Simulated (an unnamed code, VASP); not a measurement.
## ZnSe (Stilleite) in two plane-wave programs

One calculation is typed for both programs; each brings its own data sets. How far apart do they land? Other levels of theory on this material are compared in a session of their own. Valence electrons are named where the data sets of a main pair hold unlike numbers.

Method: plane waves, with VASP 6.6.1 beside it; band structure at LDA, in the unnamed code.

### 1. Starting point

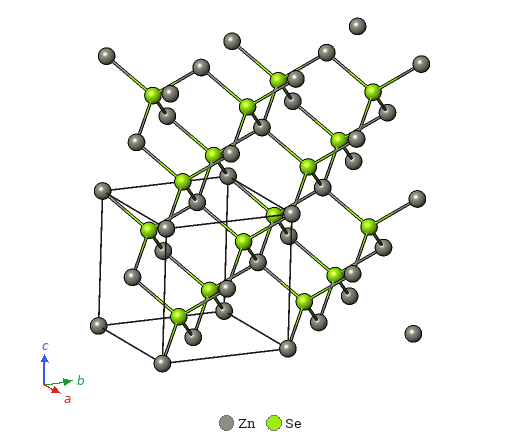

The cell as given, slightly off an axis (zinc grey, selenium green). 1×2×2 cells are drawn. This picture shows the conventional cell, with its axes. Bonds to atoms that aren't drawn are left out. Some periodic images of atoms are drawn too.

### 2. The unnamed code: band structure, LDA

The unnamed code runs on its default PAW (the set named soft_2) files.

Levels along a path test the potential and the projectors away from the mesh points.

File input.yaml:

```yaml
crystal:
  lattice:
    - [0.0, 2.8338, 2.8338]
    - [2.8338, 0.0, 2.8338]
    - [2.8338, 2.8338, 0.0]
  atoms:
    - { symbol: Zn, position: [0.0, 0.0, 0.0] }
    - { symbol: Se, position: [0.25, 0.25, 0.25] }
hamiltonian:
  xc: lda
  pseudopotentials: { kind: paw }
kpoints:
  mp_grid: { grid: [4, 4, 4] }
  band_path:
    path:
      - [0.0, 0.0, 0.0]
      - [0.16667, 0.0, 0.16667]
      - [0.33333, 0.0, 0.33333]
      - [0.5, 0.0, 0.5]
      - [0.5, 0.08333, 0.58333]
      - [0.5, 0.18333, 0.68333]
      - [0.5, 0.25, 0.75]
      - [0.45, 0.3, 0.75]
      - [0.40833, 0.34167, 0.75]
      - [0.35, 0.35, 0.7]
      - [0.225, 0.225, 0.45]
      - [0.075, 0.075, 0.15]
      - [0.03333, 0.03333, 0.03333]
      - [0.23333, 0.23333, 0.23333]
      - [0.4, 0.4, 0.4]
      - [0.51667, 0.46667, 0.51667]
      - [0.55833, 0.38333, 0.55833]
      - [0.60833, 0.28333, 0.60833]
      - [0.60833, 0.25, 0.64167]
      - [0.55833, 0.25, 0.69167]
      - [0.51667, 0.25, 0.73333]
      - [0.5, 0.3, 0.7]
      - [0.5, 0.38333, 0.61667]
      - [0.5, 0.48333, 0.51667]
      - [0.475, 0.475, 0.55]
      - [0.425, 0.425, 0.65]
      - [0.38333, 0.38333, 0.73333]
      - [0.59167, 0.18333, 0.59167]
      - [0.55, 0.1, 0.55]
      - [0.5, 0.0, 0.5]
    npoints: 1
scf:
  occupations: { method: gaussian, width: 0.02 }
  n_extra_bands: 7
output:
  forces: true
  stress: true
  eigenvalues: true
```

Launch:

```bash
$ dft run input.yaml --threads 2 --pin off --max-ram 4608MiB --backend cpu --events-out ev --progress --plain --runs-dir out
```

Numbers of over 12 decimals in the logs are rounded to 6 here.

What it wrote:

```text
scf.n_extra_bands = 7 over 14 filled bands (N_el = 28.0): the run solves 21 bands
Engine: dft, aarch64-unknown-linux-gnu
Pseudopotentials: kind: paw
Pseudopotential: Zn, paw, valence charge 12, recommended cutoff 420 eV (normal), Zn.paw
Pseudopotential: Se, paw, valence charge 16, recommended cutoff 420 eV (normal), Se.paw
Functional definition: SPW92
  exchange = slater_x
  correlation = pw_c
Crystal: 2 atoms, lattice volume = 45.513 Å³
Basis set: ecut = 420 eV, 893 PW (Γ)
Bands: 21, of which v1, the nominal top of the filled ones, is band 14 counted from 1 (13 counted from 0)
Symmetry: 24 space group operations
Space group: F-43m (ITA 216), of the structure as read, at distance tolerance 3.6e-5 Å
k-points: 8 of 64 (time reversal used)
Non-local potential: Zn, projectors of the file, l = 0: 2, l = 1: 2, l = 2: 3, l = 3: 1
Non-local potential: Se, projectors of the file, l = 0: 2, l = 1: 2, l = 2: 3, l = 3: 1
PAW form: soft (Blöchl's): semilocal exchange-correlation on the pseudo side does not see the compensation charge
PAW frozen core: Zn, regenerated for the run's functional, and the local potential with it (the file was generated under x = pbe(κ = 0.804, μ = 0.219515), c = pbe(β = 0.066725))
PAW frozen core: Se, regenerated for the run's functional, and the local potential with it (the file was generated under x = pbe(κ = 0.804, μ = 0.219515), c = pbe(β = 0.066725))
PAW one-centre angular grid: Zn, 590 points (default); XC on 64 Gauss nodes
PAW one-centre angular grid: Se, 590 points (default); XC on 64 Gauss nodes
Initial density: superposition of atomic densities (neutral atoms: chi_scale 0, normalization atom), corrected by the library's trained network
Initial wavefunctions: pseudopotential atomic-orbital guess
Functional: x = slater, c = lda
SCF iter   1: F=—  HF=-8630.750986 eV  |F-HF|=—  |Δ(HF+E_count)|=         —  Δρ=4.57e-3  dr2=3.94e-3  ethr=1.77e-3  ⟨swp⟩=6.0  Hψ=826  notcnv=0
preconditioner: auto → none  [insulator: Δε(μ)=0.994 eV  Ē_g=14.417 eV  σ=0.020 eV  W_gap=1.00  n_scr=14 (ndim 8)  ℏωp=23.4 eV  f_vac=0.121  D(μ)=0.00/eV (n_scr^D=0)  ε∞_Penn≈3.6]
SCF iter   2: F=—  HF=-8630.749816 eV  |F-HF|=—  |Δ(HF+E_count)|=   1.17e-3  Δρ=1.75e-3  dr2=7.69e-4  ethr=1.41e-5  ⟨swp⟩=2.0  Hψ=330  notcnv=0  defer=20
SCF iter   3: F=—  HF=-8630.749665 eV  |F-HF|=—  |Δ(HF+E_count)|=   1.51e-4  Δρ=1.36e-3  dr2=3.69e-4  ethr=2.75e-6  ⟨swp⟩=2.0  Hψ=244  notcnv=0  defer=20
SCF iter   4: F=—  HF=-8630.749550 eV  |F-HF|=—  |Δ(HF+E_count)|=   1.15e-4  Δρ=1.30e-4  dr2=4.55e-6  ethr=1.32e-6  ⟨swp⟩=2.0  Hψ=206  notcnv=0  defer=20
SCF iter   5: F=—  HF=-8630.749544 eV  |F-HF|=—  |Δ(HF+E_count)|=   5.62e-6  Δρ=2.07e-5  dr2=2.02e-7  ethr=1.63e-8  ⟨swp⟩=2.6  Hψ=219  notcnv=0  defer=20
SCF iter   6: F=-8630.749544 eV  HF=-8630.749544 eV  |F-HF|=1.47e-9  |Δ(HF+E_count)|=   6.13e-8  Δρ=2.76e-6  dr2=1.52e-9  ethr=3.57e-10  ⟨swp⟩=7.4  Hψ=703  notcnv=0
SCF 1 converged in 6 iterations: F = -8630.749544 eV  dr2 = 1.52e-9
  greatest PAW one-centre occupation: 1.000 electrons in one spin orbital (limit 2), on the Se atom at site 1 (counted from 0), in its partial waves of l = 2
NSCF: frozen V_eff on 30 k-points
SCF converged after 6 iterations
Free energy (F): -8630.749544 eV
Harris-Foulkes:  -8630.749544 eV  (|F-HF|=1.47e-9)
Internal energy: -8630.749544 eV  (E = F + TS)
E sigma→0 (E₀):  -8630.749544 eV
Fermi energy:    6.992887 eV
--- Per-component energies (eV) ---
  E_band       = -393.160336
  E_kinetic    = 251.096396
  E_local      = -4404.860059  (includes V_loc(G=0)·N_el)
  E_nonlocal   = 27.895020
  E_hartree    = 2034.938063
  E_xc         = -238.940080
  E_vxc        = -151.835401  (∫ρ·V_xc dr)
  E_paw        = -3583.709646  (= ΣΔE_a)
  E_vpaw       = -185.332924  (= ΣTr[D̂ρ^β])
  E_aug_tail   = -0.000897  (compensation charges beyond the density's cutoff)
  E_ewald      = -2720.942845
  E_core_change = 3.774504  (= ΣΔE_core)
  E_smearing   = -0.000000  (= −TS)
  E_closure    = -0.000000  (closes the sum)
  Σ components = -8630.749544   (vs F -8630.749544, Δ=0.00e0)
--- Forces (eV/Å), atoms counted from 1 ---
  atom   1  Zn     0.00000000    -0.00000000     0.00000000
  atom   2  Se    -0.00000000     0.00000000     0.00000000
  max |Σ_I F_I| component: 2.22e-16 eV/Å
--- Stress (GPa, compression-positive) ---
       -3.058003       0.000000      -0.000000
        0.000000      -3.058003       0.000000
       -0.000000       0.000000      -3.058003
  P = ⅓ Tr σ = -3.0580 GPa (-30.580 kbar)
--- Band table (eV; the first three rows and the last of 8) ---
  k-point 0: bands = [... 10 lower, 0.1512, 6.4869, 6.4869, 6.4869, 7.4985, 12.1761, 12.1761, 12.1761, ... 3 higher]
  k-point 1: bands = [... 10 lower, 0.1513, 3.3556, 6.0040, 6.0040, 9.0244, 12.8104, 12.8104, 12.8718, ... 3 higher]
  k-point 2: bands = [... 10 lower, 0.3117, 1.1815, 5.6103, 5.6103, 8.8184, 12.7598, 12.7598, 14.8091, ... 3 higher]
  k-point 7: bands = [... 10 lower, 0.4544, 1.7223, 3.6767, 3.7805, 11.8130, 11.9177, 13.2682, 14.0310, ... 3 higher]
```

Run time: 1 s. Hardware: 2 threads of Arm Neoverse V2, shared host; peak memory 0.29 GiB.

The column dr2 measures how far the density is from self-consistency, as an energy; F and HF (Harris–Foulkes) agree once it is small.

### 3. VASP: band structure, LDA

The same cell, functional (in two slightly different forms), mesh and smearing now go to VASP, with its own data sets.

Lines of VASP's logs that name or quote its potential files are left out.

File INCAR:

```
SYSTEM = ZnSe
PREC = Accurate
ENCUT = 400
EDIFF = 1E-06
NELM = 100
ISMEAR = 0
SIGMA = 0.02
LREAL = .FALSE.
ALGO = Normal
GGA = CA
NBANDS = 21
LORBIT = 11
LWAVE = .FALSE.
LCHARG = .FALSE.
KPAR = 4
```

File POSCAR:

```
ZnSe
1.0
    0.0000000000      2.8338000000      2.8338000000
    2.8338000000      0.0000000000      2.8338000000
    2.8338000000      2.8338000000      0.0000000000
Zn Se
1 1
Direct
    0.0000000000      0.0000000000      0.0000000000
    0.2500000000      0.2500000000      0.2500000000
```

File KPOINTS:

```
Automatic mesh
0
Gamma
4 4 4
0 0 0
```

File KPOINTS_OPT:

```
Line mode
16
Line-mode
Reciprocal
  0.00000000   0.00000000   0.00000000 GAMMA
  0.50000000   0.00000000   0.50000000 X

  0.50000000   0.00000000   0.50000000 X
  0.50000000   0.25000000   0.75000000 W

  0.50000000   0.25000000   0.75000000 W
  0.37500000   0.37500000   0.75000000 K

  0.37500000   0.37500000   0.75000000 K
  0.00000000   0.00000000   0.00000000 GAMMA

  0.00000000   0.00000000   0.00000000 GAMMA
  0.50000000   0.50000000   0.50000000 L

  0.50000000   0.50000000   0.50000000 L
  0.62500000   0.25000000   0.62500000 U

  0.62500000   0.25000000   0.62500000 U
  0.50000000   0.25000000   0.75000000 W

  0.50000000   0.25000000   0.75000000 W
  0.50000000   0.50000000   0.50000000 L

  0.50000000   0.50000000   0.50000000 L
  0.37500000   0.37500000   0.75000000 K

  0.62500000   0.25000000   0.62500000 U
  0.50000000   0.00000000   0.50000000 X
```

The projector-augmented-wave data sets are Zn and Se (PBE family, release 64).

Launch:

```bash
$ mpirun -np 4 vasp_std
```

What it wrote:

```text
[banner, memory and clock lines left out]
running    4 mpi-ranks, on    1 nodes
 distrk:  each k-point on    1 cores,    4 groups
 distr:  one band on    1 cores,    1 groups

 POSCAR found type information on POSCAR ZnSe
 POSCAR found :  2 types and       2 ions
|                                                                             |
|               ----> ADVICE to this user running VASP <----                  |
|                                                                             |
|     You enforced a specific xc type in the INCAR file but a different       |
|     [... a line on the potential file left out ...]
|     I HOPE YOU KNOW WHAT YOU ARE DOING!                                     |
|                                                                             |

 LDA part: xc-table for (Slater(with rela. corr.)+CA(PZ))
 , standard interpolation
 POSCAR, INCAR and KPOINTS ok, starting setup
 FFT: planning ... GRIDC
 FFT: planning ... GRID_SOFT
 FFT: planning ... GRID
 WAVECAR not read
 entering main loop
       N       E                     dE             d eps       ncg     rms          rms(c)
DAV:   1     0.971880766276E+02    0.97188E+02   -0.69087E+03   336   0.831E+02
DAV:   2    -0.189239397073E-01   -0.97207E+02   -0.89611E+02   336   0.206E+02
DAV:   3    -0.759024681205E+01   -0.75713E+01   -0.74998E+01   371   0.579E+01
DAV:   4    -0.766414574754E+01   -0.73899E-01   -0.73870E-01   411   0.583E+00
DAV:   5    -0.766438547176E+01   -0.23972E-03   -0.23972E-03   371   0.322E-01    0.453E+00
DAV:   6    -0.733287290334E+01    0.33151E+00   -0.54180E-01   437   0.223E+01    0.352E+00
DAV:   7    -0.730637277646E+01    0.26500E-01   -0.11815E-01   394   0.293E+00    0.158E+00
DAV:   8    -0.730110175154E+01    0.52710E-02   -0.39220E-03   471   0.688E-01    0.407E-01
DAV:   9    -0.730061056106E+01    0.49119E-03   -0.98870E-04   386   0.204E-01    0.560E-02
DAV:  10    -0.730061675420E+01   -0.61931E-05   -0.86224E-05   404   0.747E-02    0.293E-02
DAV:  11    -0.730062011597E+01   -0.33618E-05   -0.64085E-06   394   0.323E-02    0.102E-02
DAV:  12    -0.730061997717E+01    0.13880E-06   -0.10166E-06   279   0.994E-03
   1 F= -.73006200E+01 E0= -.73006200E+01  d E =-.120715E-30
 Start KPOINTS_OPT (optional k-point list driver)
k-point batch [1-8\160]
       N       E                     dE             ncg
DAV:   1     0.249985397346E+03   -0.73052E+03      336
DAV:   2    -0.514062084844E+03   -0.76405E+03      371
DAV:   3    -0.573906727155E+03   -0.59845E+02      386
DAV:   4    -0.574424237810E+03   -0.51751E+00      391
DAV:   5    -0.574425735073E+03   -0.14973E-02      411
DAV:   6    -0.574425742084E+03   -0.70106E-05      386
DAV:   7    -0.574425742120E+03   -0.35766E-07      304
[...]
k-point batch [153-160\160]
       N       E                     dE             ncg
DAV:   1     0.148486199819E+03   -0.43465E+04      336
DAV:   2    -0.603939916081E+03   -0.75243E+03      362
DAV:   3    -0.662009875587E+03   -0.58070E+02      425
DAV:   4    -0.662615540592E+03   -0.60567E+00      391
DAV:   5    -0.662617286401E+03   -0.17458E-02      401
DAV:   6    -0.662617296147E+03   -0.97457E-05      371
DAV:   7    -0.662617296211E+03   -0.64263E-07      352
```

OUTCAR, selected parts (step 3):

```text
ion  position               nearest neighbor table
   1  0.000  0.000  0.000-   2 2.45   2 2.45   2 2.45   2 2.45
   2  0.250  0.250  0.250-   1 2.45   1 2.45   1 2.45   1 2.45

  LATTYP: Found a face centered cubic cell.
 ALAT       =     5.6676000000

 Subroutine GETGRP returns: Found 24 space group operations
 (whereof 24 operations were pure point group operations)

The static configuration has the point symmetry T_d .

 Found      8 irreducible k-points:

   k-points           NKPTS =      8   k-points in BZ     NKDIM =      8   number of bands    NBANDS=     21

   dimension x,y,z NGX =    28 NGY =   28 NGZ =   28
   dimension x,y,z NGXF=    56 NGYF=   56 NGZF=   56

   ENCUT  =  400.0 eV  29.40 Ry    5.42 a.u.   6.54  6.54  6.54*2*pi/ulx,y,z

   NELECT =      18.0000    total number of electrons

 k-points in reciprocal lattice and weights: Automatic mesh
   0.00000000  0.00000000  0.00000000       0.016
   0.25000000  0.00000000  0.00000000       0.125
   0.50000000  0.00000000  0.00000000       0.062
   0.25000000  0.25000000  0.00000000       0.094
   0.50000000  0.25000000  0.00000000       0.375
  -0.25000000  0.25000000  0.00000000       0.188
   0.50000000  0.50000000  0.00000000       0.047
  -0.25000000  0.50000000  0.25000000       0.094

 average (electrostatic) potential at core
       1 -36.7913       2 -55.8466

 E-fermi :   1.5081

 k-point     1 :       0.0000    0.0000    0.0000
  band No.  band energies     occupation
    ...
      5      -4.9803      2.00000
      6      -4.9803      2.00000
      7       1.3486      2.00000
      8       1.3486      2.00000
      9       1.3486      2.00000
     10       2.3949      0.00000
     11       7.0124      0.00000
     12       7.0124      0.00000
     13       7.0124      0.00000
     14      10.9522      0.00000
    ...

 k-point     2 :       0.2500    0.0000    0.0000
  band No.  band energies     occupation
    ...
      5      -4.9799      2.00000
      6      -4.9799      2.00000
      7      -1.7845      2.00000
      8       0.8628      2.00000
      9       0.8628      2.00000
     10       3.9004      0.00000
     11       7.6493      0.00000
     12       7.6493      0.00000
     13       7.7385      0.00000
     14      11.6996      0.00000
    ...

 k-point     3 :       0.5000    0.0000    0.0000
  band No.  band energies     occupation
    ...
      5      -4.9615      2.00000
      6      -4.8185      2.00000
      7      -3.9723      2.00000
      8       0.4675      2.00000
      9       0.4675      2.00000
     10       3.6882      0.00000
     11       7.5970      0.00000
     12       7.5970      0.00000
     13       9.6779      0.00000
     14      12.0526      0.00000
    ...

  Total       -0.8306451     -0.8306451     -0.8306451      0.0000000     -0.0000000      0.0000000
  in kB      -29.2407495    -29.2407495    -29.2407495      0.0000000     -0.0000000      0.0000000
  external PRESSURE =     -29.2407495 kB  Pullay stress =       0.0000000 kB

  energy-cutoff  :      400.00
  volume of cell :       45.51
      direct lattice vectors                 reciprocal lattice vectors
     0.000000000  2.833800000  2.833800000    -0.176441527  0.176441527  0.176441527
     2.833800000  0.000000000  2.833800000     0.176441527 -0.176441527  0.176441527
     2.833800000  2.833800000  0.000000000     0.176441527  0.176441527 -0.176441527

 POSITION                                       TOTAL-FORCE (eV/Angst)
 -----------------------------------------------------------------------------------
      0.00000      0.00000      0.00000        -0.000000     -0.000000     -0.000000
      1.41690      1.41690      1.41690         0.000000      0.000000      0.000000
 -----------------------------------------------------------------------------------
    total drift:                                0.000001      0.000001      0.000001

  FREE ENERGIE OF THE ION-ELECTRON SYSTEM (eV)
  ---------------------------------------------------
  free  energy   TOTEN  =        -7.3006199772 eV

  energy  without entropy=       -7.3006199772  energy(sigma->0) =       -7.30061998

 total charge
# of ion       s       p       d       tot
------------------------------------------
    1        0.542   0.459   9.792  10.792
    2        1.437   2.418   0.029   3.884
--------------------------------------------------
tot          1.978   2.876   9.821  14.676

[... 3 further parts left out ...]
```

Spin-orbit coupling is off here; it would split degenerate levels, and it lifts a valence top of Se p states by about 0.1 eV. The PAW data sets were made with PBE, though LDA sets exist; pressures can shift by 1 GPa and more with it. At this level the cell is under a tension of 2.9 GPa, so at these settings it is away from equilibrium.

### 4. Comparison

Known differences besides the potentials themselves: the two LDA forms differ slightly; the data sets hold 28 valence electrons in the unnamed code (on its default PAW (the set named soft_2) files) and 18 in VASP; the cutoff is 420 eV in the unnamed code and 400 eV in VASP; the unnamed code makes its cores anew for this functional, VASP keeps those of its PBE data sets; VASP's log shows a relativistic correction to its local exchange, the unnamed code's none. Total energies have different zeros and are not compared.

Compared:

```
                     quantity  unnamed  VASP  difference
               pressure (GPa)   -3.06  -2.92       -0.13
gap over the path points (eV)   1.012  1.046      -0.035
```

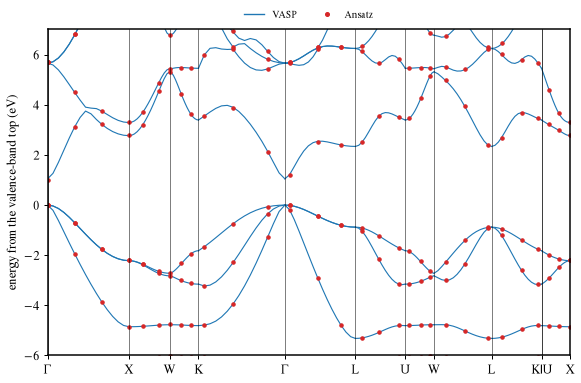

Bands from VASP (lines) and levels from the unnamed code (dots). Dots without a line are higher empty bands that the VASP plot leaves out.

Levels at points of the path, from each program's valence-band top (eV; 4 filled, then empty):

```
k (reciprocal lattice)                                  unnamed                                     VASP
     0.000 0.000 0.000      -6.34 0.00 0.00 0.00 1.01 5.69 5.69      -6.33 0.00 0.00 0.00 1.05 5.66 5.66
     0.167 0.000 0.167   -6.32 -1.95 -0.70 -0.70 3.10 4.51 6.81   -6.32 -1.95 -0.70 -0.70 3.12 4.49 6.79
     0.333 0.000 0.333   -6.30 -3.87 -1.76 -1.76 3.24 3.75 8.73   -6.29 -3.87 -1.77 -1.77 3.22 3.75 8.74
     0.500 0.000 0.500  -6.16 -4.85 -2.21 -2.21 2.79 3.30 10.49  -6.15 -4.85 -2.22 -2.22 2.77 3.29 10.51
     0.500 0.083 0.583   -6.12 -4.83 -2.37 -2.35 3.21 3.70 9.77   -6.11 -4.84 -2.38 -2.36 3.19 3.69 9.77
     0.500 0.183 0.683   -6.05 -4.78 -2.72 -2.63 4.55 4.89 7.73   -6.04 -4.79 -2.73 -2.65 4.54 4.89 7.73
     0.500 0.250 0.750   -6.03 -4.76 -2.81 -2.71 5.33 5.43 6.78   -6.02 -4.78 -2.82 -2.72 5.32 5.44 6.78
     0.450 0.300 0.750   -6.05 -4.78 -3.00 -2.33 4.44 5.49 7.41   -6.04 -4.79 -3.01 -2.34 4.43 5.49 7.41
     0.408 0.342 0.750   -6.06 -4.79 -3.11 -1.94 3.64 5.47 8.37   -6.05 -4.80 -3.13 -1.95 3.63 5.47 8.37
     0.350 0.350 0.700   -6.08 -4.78 -3.21 -1.66 3.56 5.98 8.55   -6.07 -4.79 -3.23 -1.66 3.55 5.99 8.55
```

Among the levels compared at these points, filled levels agree within 16 meV and empty ones within 35 meV. The unnamed code's pressure holds a Pulay correction of 0.04 GPa; VASP's holds none.

### 5. What came out

```yaml
largest_difference_of_a_filled_level_at_the_path_points_band_structure_lda: 16 meV
```

**Reading.** The largest difference of a filled level at the path points is 16 meV (band structure, LDA), within the 80 meV picked in this series as the mark of a large difference. The data sets hold unlike numbers of valence electrons (28 in the unnamed code and 18 in VASP), so part of the differences comes from the potentials. 5 further runs of this series are not shown here. How closely two codes agree says nothing of how well the functional describes the real material.

[Lines on the potential files, build, host, timing and source positions are cut from VASP's logs without a mark.]

[Logs are printed without paths, hosts, clocks, repeated set-up lines and the standing remarks that a program may print on its own settings, such as how far it seeks lower states.]

[Hosts, paths, dates, database ids (printed as entryN), source tags and the programs' standing remarks are cut or masked in the printed files.]
